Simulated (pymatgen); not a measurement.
# X-ray powder lines of MoSi₂

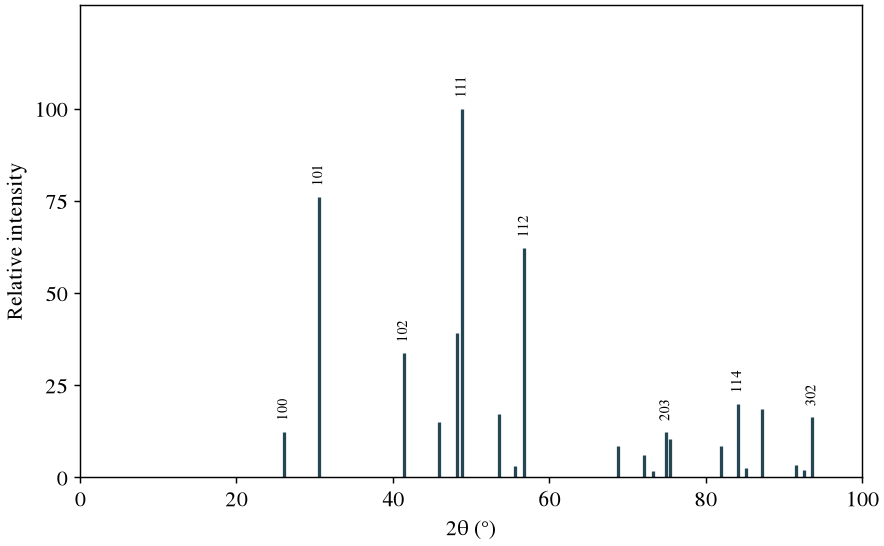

MoSi₂, hexagonal, space group P6₂22 (No. 180), a = 4.585 Å and c = 6.580 Å (computed by DFT). What is shown is a simulation from the crystal structure: Co Kα radiation (1.7903 Å), from 0° to 100°, kinematic theory, B factors of 0.5 to 0.6 Å². Lines under 1 % of the strongest are left out.

The highest line, (111), stands at 2θ = 48.84° (d = 2.165 Å). The next strongest, (101) at 30.53°, reaches 76 % of it. Beyond 60° no line exceeds 20 %; atomic scattering factors for X-rays fall with angle. (111) gathers 12 equivalent planes, which helps it to its height in a powder.

The nine strongest lines:

```
2θ (°)  d (Å)  hkl  planes  relative intensity
 30.53  3.400  101      12                  76
 41.38  2.533  102      12                  34
 48.17  2.193  003       2                  39
 48.84  2.165  111      12                 100
 53.59  1.986  200       6                  17
 56.83  1.881  112      12                  62
 84.09  1.337  114      12                  20
 87.22  1.298  301      12                  18
 93.59  1.228  302      12                  16
```

Measured cost: 1.3 s on 1 thread of Arm Neoverse V2, shared host (pymatgen, X-ray powder pattern, Si2Mo).
